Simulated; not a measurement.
# C3H6AlBO: a spread of methods and bases

Aim: run C3H6AlBO under a spread of inputs, and see what each costs and gives.

The runs use an electronic-structure code, Gaussian basis; the settings change from run to run.

### Step 1. The geometry

The structure was relaxed beforehand with PBE0-D4 in a triple-zeta def2 set.

12 atoms, charge 0, spin multiplicity 1.

Atoms are counted from 1 here; the program's logs count them from 0.

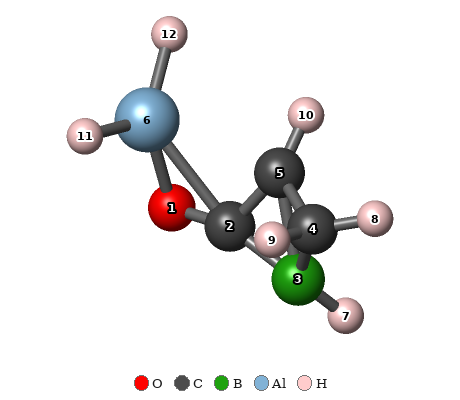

The geometry (oxygen red, carbon dark grey, boron green, aluminium light blue, hydrogen pink); atoms are numbered from 1 in the order of the file.

### Step 2. SPW92/def2-SVP

Input file in.yaml:

```yaml
crystal:
  periodic: [false, false, false]
  atoms:
    - {symbol: O, position_ang: [-0.568798, 0.840383, 1.726123]}
    - {symbol: C, position_ang: [-0.305791, -0.127857, 0.904781]}
    - {symbol: B, position_ang: [-0.302938, -1.567958, 0.492532]}
    - {symbol: C, position_ang: [0.539532, -1.323273, -0.830419]}
    - {symbol: C, position_ang: [-0.245349, -0.083721, -0.518518]}
    - {symbol: Al, position_ang: [0.194142, 2.018712, 0.592459]}
    - {symbol: H, position_ang: [-1.141132, -2.383230, 0.716763]}
    - {symbol: H, position_ang: [0.243463, -1.870368, -1.723021]}
    - {symbol: H, position_ang: [1.616465, -1.215384, -0.751453]}
    - {symbol: H, position_ang: [-0.916479, 0.446008, -1.195761]}
    - {symbol: H, position_ang: [1.744252, 2.211542, 0.786292]}
    - {symbol: H, position_ang: [-0.780166, 2.999946, -0.165978]}
basis:
  gaussian: {orbitals: def2-SVP}
hamiltonian: {xc: {name: SPW92}}
```

Run with:

```console
dft run in.yaml --threads 4 --pin off --events-out ev --progress --plain --max-ram 10444MiB
```

Output:

```text
Functional definition: SPW92
  name "SPW92"
  cite "Dirac, Proc. Camb. Phil. Soc. 26, 376 (1930) doi:10.1017/S0305004100016108"
  cite "Slater, Phys. Rev. 81, 385 (1951) doi:10.1103/PhysRev.81.385"
  cite "Perdew & Wang, Phys. Rev. B 45, 13244 (1992) doi:10.1103/PhysRevB.45.13244"
  exchange = slater_x
  correlation = pw_c
1312 factors; their error is unknown
mean field evaluation 1: about -12430.3911 eV, gradient 6.4e1 eV
mean field evaluation 2: about -12409.5033 eV, gradient 1.1e2 eV
mean field evaluation 4: about -12440.3689 eV, gradient 1.5e1 eV
mean field evaluation 8: about -12440.8341 eV, gradient 1.5e-1 eV
mean field evaluation 16: about -12440.7696 eV, gradient 7.0e-4 eV
mean field -12440.76956533 eV, -457.1898488693 hartree, gradient 6.6e-5 eV, S^2 0.000000; 0 other end points of the search recorded, 0 dependent functions left out
reference -12440.76960784 eV, -457.1898504316 hartree; 25, 25 occupied and 93, 93 virtual orbitals, 1312 factors
Total energy: -12440.76960784 eV, -457.1898504316 hartree
```

Run time: 0.6 s. Hardware: 4 threads of Arm Neoverse V2, shared host.

### Step 3. HF/cc-pVTZ-DK

Set apart from the defaults: a grid of angular degree 11.

in.yaml: that of step 2 with these lines changed.

```diff
@@ -16,3 +16,4 @@
 basis:
-  gaussian: {orbitals: def2-SVP}
-hamiltonian: {xc: {name: SPW92}}
+  gaussian: {orbitals: cc-pVTZ-DK, final_grid: {core_spheres: 5, valence_spheres: 4, degree: 11}}
+hamiltonian: {xc: {name: HF}}
+output: {forces: true}
```

Same command.

Output, shortened:

```text
Functional definition: HF
  name "HF"
  cite "Fock, Z. Phys. 61, 126 (1930) doi:10.1007/BF01340294"
  parent pbe
[...]
1826 factors; their error is unknown
[...]
mean field -12493.84188305 eV, -459.1402205721 hartree, gradient 2.2e-5 eV, S^2 0.000000; 0 other end points of the search recorded, 0 dependent functions left out
[...]
reference -12493.84188305 eV, -459.1402205721 hartree; 25, 25 occupied and 243, 243 virtual orbitals, 1826 factors
Total energy: -12493.84188305 eV, -459.1402205721 hartree
Relativity: scalar
Atom 0 at    -0.568798     0.840383     1.726123 Å, force     0.305220    -0.260002    -0.825434 eV/Å
Atom 1 at    -0.305791    -0.127857     0.904781 Å, force    -0.233563     0.309320    -0.467194 eV/Å
Atom 2 at    -0.302938    -1.567958     0.492532 Å, force    -0.099907    -0.513454     0.054900 eV/Å
Atom 3 at     0.539532    -1.323273    -0.830419 Å, force     0.277693    -0.294364    -0.051669 eV/Å
Atom 4 at    -0.245349    -0.083721    -0.518518 Å, force    -0.500292     0.422420     0.426131 eV/Å
Atom 5 at     0.194142     2.018712     0.592459 Å, force    -0.045284     0.187202     0.338725 eV/Å
Atom 6 at    -1.141132    -2.383230     0.716763 Å, force     0.188015     0.121065     0.056670 eV/Å
Atom 7 at     0.243463    -1.870368    -1.723021 Å, force     0.107630     0.167381     0.280130 eV/Å
Atom 8 at     1.616465    -1.215384    -0.751453 Å, force    -0.362774    -0.032368    -0.127053 eV/Å
Atom 9 at    -0.916479     0.446008    -1.195761 Å, force     0.357552    -0.119180     0.285624 eV/Å
Atom 10 at     1.744252     2.211542     0.786292 Å, force    -0.079631     0.049134    -0.022504 eV/Å
Atom 11 at    -0.780166     2.999946    -0.165978 Å, force     0.085342    -0.037154     0.051673 eV/Å
Dipole moment:     0.011965    -0.012722    -0.305438 e Å
```

It took 4.2 s on 4 threads of Arm Neoverse V2, shared host; peak memory 0.94 GiB.

Largest force 0.918 eV/Å, dipole 1.47 D.

### Step 4. HSE06/x2c-TZVPPall

Set apart from the defaults: atoms shaken by 0.15 Å, density fitting with cc-pVTZ-jkfit, D4 dispersion.

Input file in.yaml:

```yaml
crystal:
  periodic: [false, false, false]
  atoms:
    - {symbol: O, position_ang: [-0.643009, 1.016429, 1.759438]}
    - {symbol: C, position_ang: [-0.072239, -0.567525, 0.805197]}
    - {symbol: B, position_ang: [-0.298792, -1.628279, 0.634216]}
    - {symbol: C, position_ang: [0.799635, -1.057046, -1.115499]}
    - {symbol: C, position_ang: [-0.222833, -0.041143, -0.429049]}
    - {symbol: Al, position_ang: [0.465380, 1.858219, 0.292381]}
    - {symbol: H, position_ang: [-1.038620, -2.641694, 0.812266]}
    - {symbol: H, position_ang: [0.278202, -1.941133, -1.639823]}
    - {symbol: H, position_ang: [1.578207, -1.155815, -0.649144]}
    - {symbol: H, position_ang: [-1.208443, 0.464825, -1.306922]}
    - {symbol: H, position_ang: [1.572842, 2.296539, 0.917348]}
    - {symbol: H, position_ang: [-0.777381, 3.019087, -0.313267]}
basis:
  gaussian: {orbitals: x2c-TZVPPall, fitting: {mean_field: cc-pVTZ-jkfit}}
hamiltonian: {xc: {name: HSE06}, dispersion: d4}
```

Same command.

Output, shortened:

```text
Functional definition: HSE06
  name "HSE06"
  cite "Heyd, Scuseria & Ernzerhof, J. Chem. Phys. 118, 8207 (2003) doi:10.1063/1.1564060"
  cite "Krukau, Vydrov, Izmaylov & Scuseria, J. Chem. Phys. 125, 224106 (2006) doi:10.1063/1.2404663"
  cite "Heyd & Scuseria, J. Chem. Phys. 120, 7274 (2004) doi:10.1063/1.1668634"
  cite "Ernzerhof & Perdew, J. Chem. Phys. 109, 3313 (1998) doi:10.1063/1.476928"
  cite "Perdew, Burke & Ernzerhof, Phys. Rev. Lett. 77, 3865 (1996) doi:10.1103/PhysRevLett.77.3865"
  parent pbe
[...]
  # The whole range is PBE's own exchange, as in plane waves. The composition of these papers is wPBEh.
[...]
696 factors; integrals over basis functions are off by at most 8.1e-1 eV
696 factors; integrals over basis functions are off by at most 1.8e-7 eV
[...]
mean field -12520.82838121 eV, -460.1319560873 hartree, gradient 3.9e-5 eV, S^2 0.000000; 0 other end points of the search recorded, 0 dependent functions left out
reference -12520.82843543 eV, -460.1319580799 hartree; 25, 25 occupied and 256, 256 virtual orbitals, 696 factors
Total energy: -12521.06064139 eV, -460.1404914915 hartree
Relativity: scalar
```

Run time: 4.3 s. Hardware: 4 threads of Arm Neoverse V2, shared host; peak memory 0.85 GiB.

### Step 5. r2SCAN/STO-3G

This run has D3(BJ) dispersion, high accuracy.

Input file in.yaml:

```yaml
crystal:
  periodic: [false, false, false]
  atoms:
    - {symbol: O, position_ang: [-0.568798, 0.840383, 1.726123]}
    - {symbol: C, position_ang: [-0.305791, -0.127857, 0.904781]}
    - {symbol: B, position_ang: [-0.302938, -1.567958, 0.492532]}
    - {symbol: C, position_ang: [0.539532, -1.323273, -0.830419]}
    - {symbol: C, position_ang: [-0.245349, -0.083721, -0.518518]}
    - {symbol: Al, position_ang: [0.194142, 2.018712, 0.592459]}
    - {symbol: H, position_ang: [-1.141132, -2.383230, 0.716763]}
    - {symbol: H, position_ang: [0.243463, -1.870368, -1.723021]}
    - {symbol: H, position_ang: [1.616465, -1.215384, -0.751453]}
    - {symbol: H, position_ang: [-0.916479, 0.446008, -1.195761]}
    - {symbol: H, position_ang: [1.744252, 2.211542, 0.786292]}
    - {symbol: H, position_ang: [-0.780166, 2.999946, -0.165978]}
basis:
  gaussian: {orbitals: STO-3G}
hamiltonian: {xc: {name: r2SCAN}, dispersion: d3bj}
accuracy: high
output: {forces: true}
```

Launched as before.

Output, shortened:

```text
Warning: the engine holds no damping parameters fitted to this dispersion correction and functional, so the run takes those fitted to r2scan beside the three-body term, which d3bj leaves out (hamiltonian.dispersion, under Limitations)
Functional definition: r2SCAN
  name "r2SCAN"
  cite "Furness, Kaplan, Ning, Perdew & Sun, J. Phys. Chem. Lett. 11, 8208 (2020) doi:10.1021/acs.jpclett.0c02405"
  cite "Furness, Kaplan, Ning, Perdew & Sun, J. Phys. Chem. Lett. 11, 9248 (2020) doi:10.1021/acs.jpclett.0c03077"
  parent r2scan
[...]
909 factors; integrals over basis functions are off by at most 5.0e-9 eV
[...]
mean field -12369.85292664 eV, -454.5837104665 hartree, gradient 7.2e-8 eV, S^2 0.000000; 0 other end points of the search recorded, 0 dependent functions left out
[...]
reference -12369.85292719 eV, -454.5837104868 hartree; 25, 25 occupied and 15, 15 virtual orbitals, 909 factors
Total energy: -12369.92556014 eV, -454.5863796985 hartree
[...]
Atom 1 at    -0.305791    -0.127857     0.904781 Å, force     0.647611    -2.002936    -0.131986 eV/Å
Atom 2 at    -0.302938    -1.567958     0.492532 Å, force    -0.702597    -0.899957     0.215771 eV/Å
Atom 3 at     0.539532    -1.323273    -0.830419 Å, force     0.060342    -0.490029     0.353788 eV/Å
Atom 4 at    -0.245349    -0.083721    -0.518518 Å, force    -0.085834     1.096286    -1.403884 eV/Å
Atom 5 at     0.194142     2.018712     0.592459 Å, force     0.460074     1.063629    -0.774704 eV/Å
Atom 6 at    -1.141132    -2.383230     0.716763 Å, force     0.475936     0.419178    -0.191122 eV/Å
Atom 7 at     0.243463    -1.870368    -1.723021 Å, force    -0.030800    -0.174660    -0.350419 eV/Å
Atom 8 at     1.616465    -1.215384    -0.751453 Å, force     0.540988     0.006819    -0.036438 eV/Å
Atom 9 at    -0.916479     0.446008    -1.195761 Å, force    -0.258044     0.104886    -0.302718 eV/Å
Atom 10 at     1.744252     2.211542     0.786292 Å, force    -1.570948    -0.321678    -0.183822 eV/Å
Atom 11 at    -0.780166     2.999946    -0.165978 Å, force     0.920630    -1.038162     0.800482 eV/Å
Dipole moment:     0.024684     0.415539    -0.147203 e Å
```

It took 3.1 s on 4 threads of Arm Neoverse V2, shared host.

Largest force 3.038 eV/Å, dipole 2.12 D.

### Step 6. PBE/def2-SVP

Set apart from the defaults: multiplicity 3, D3(BJ) dispersion, relativity set to scalar.

in.yaml: that of step 5 with these lines changed.

```diff
@@ -16,5 +16,5 @@
 basis:
-  gaussian: {orbitals: STO-3G}
-hamiltonian: {xc: {name: r2SCAN}, dispersion: d3bj}
-accuracy: high
+  gaussian: {orbitals: def2-SVP}
+magnetization: {spin_polarized: true, initial_magnetization: 2}
+hamiltonian: {xc: {name: PBE}, dispersion: d3bj, pseudopotentials: {relativity: scalar}}
 output: {forces: true}
```

Same command.

Output, shortened:

```text
Functional definition: PBE
  name "PBE"
  cite "Perdew, Burke & Ernzerhof, Phys. Rev. Lett. 77, 3865 (1996) doi:10.1103/PhysRevLett.77.3865"
  parent pbe
[...]
1312 factors; their error is unknown
[...]
mean field -12519.87092237 eV, -460.0967701238 hartree, gradient 6.3e-5 eV, S^2 2.003937; 4 other end points of the search recorded, 0 dependent functions left out
[...]
reference -12519.87096773 eV, -460.0967717908 hartree; 26, 24 occupied and 92, 94 virtual orbitals, 1312 factors
Total energy: -12520.12851651 eV, -460.1062365340 hartree
Relativity: scalar
Atom 0 at    -0.568798     0.840383     1.726123 Å, force    -0.380289     0.443427     1.622961 eV/Å
Atom 1 at    -0.305791    -0.127857     0.904781 Å, force    -1.004591    -0.796735     2.248094 eV/Å
Atom 2 at    -0.302938    -1.567958     0.492532 Å, force    -0.347602    -1.665257     0.489223 eV/Å
Atom 3 at     0.539532    -1.323273    -0.830419 Å, force    -1.435201     0.115080     0.072638 eV/Å
Atom 4 at    -0.245349    -0.083721    -0.518518 Å, force     2.844666     2.836094    -3.308937 eV/Å
Atom 5 at     0.194142     2.018712     0.592459 Å, force     0.795201     0.448920    -1.225299 eV/Å
Atom 6 at    -1.141132    -2.383230     0.716763 Å, force    -0.035775    -0.855560     0.351134 eV/Å
Atom 7 at     0.243463    -1.870368    -1.723021 Å, force    -0.027648    -0.193639    -0.616317 eV/Å
Atom 8 at     1.616465    -1.215384    -0.751453 Å, force     0.914118     0.009074     0.336552 eV/Å
Atom 9 at    -0.916479     0.446008    -1.195761 Å, force    -1.188403    -0.661936    -0.255684 eV/Å
Atom 10 at     1.744252     2.211542     0.786292 Å, force     0.229356     0.111766     0.233354 eV/Å
Atom 11 at    -0.780166     2.999946    -0.165978 Å, force    -0.363831     0.208766     0.052282 eV/Å
Dipole moment:     0.012787    -0.118123    -0.257248 e Å
```

It took 4 s on 4 threads of Arm Neoverse V2, shared host.

Largest force 5.204 eV/Å, dipole 1.36 D, ⟨S²⟩ 2.004.

(Continued in part 2 of 2.)
